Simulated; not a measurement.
# Ti₃Al seen along its three axes

Ti₃Al (space group P6₃/mmc, No. 194); a = 5.747 Å and c = 4.632 Å. The picture shows the structure after relaxing cell and atoms with r²SCAN.

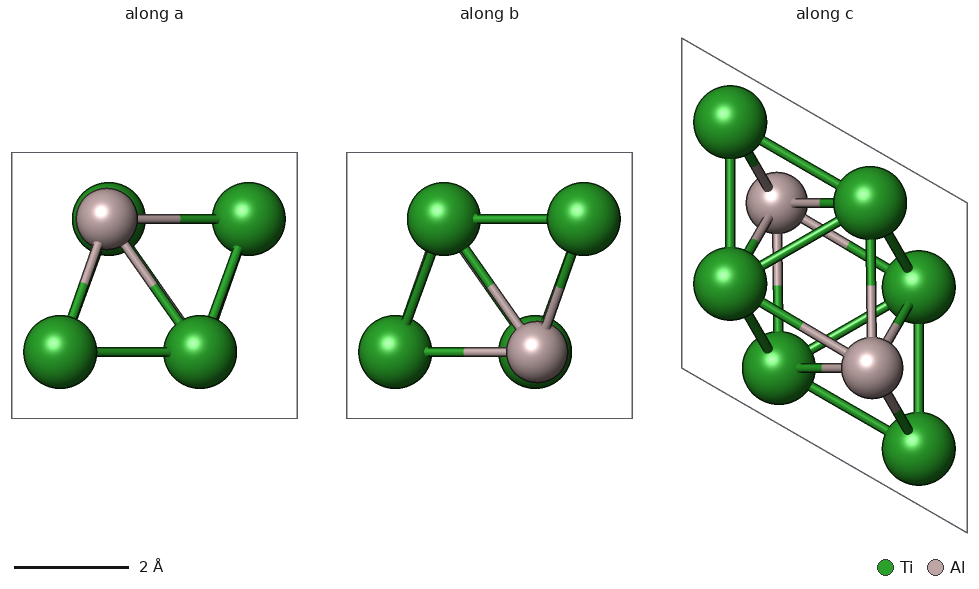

Down c the outline of the cell is a rhombus with angles of 60° and 120°, 5.75 Å on a side. The other two views show the cell's height c = 4.63 Å.

Atoms that lie behind one another merge in such a view: the 8 balls drawn show at 5 places down a, 5 places down b and 8 places down c.

The run says nothing on whether this crystal structure is the stable one.

Measured cost: 32 s on 4 threads of Arm Neoverse V1, shared host (cell relaxation, r2SCAN, Ti3Al, 8 atoms, k-mesh 8×8×8, cutoff 500 eV).
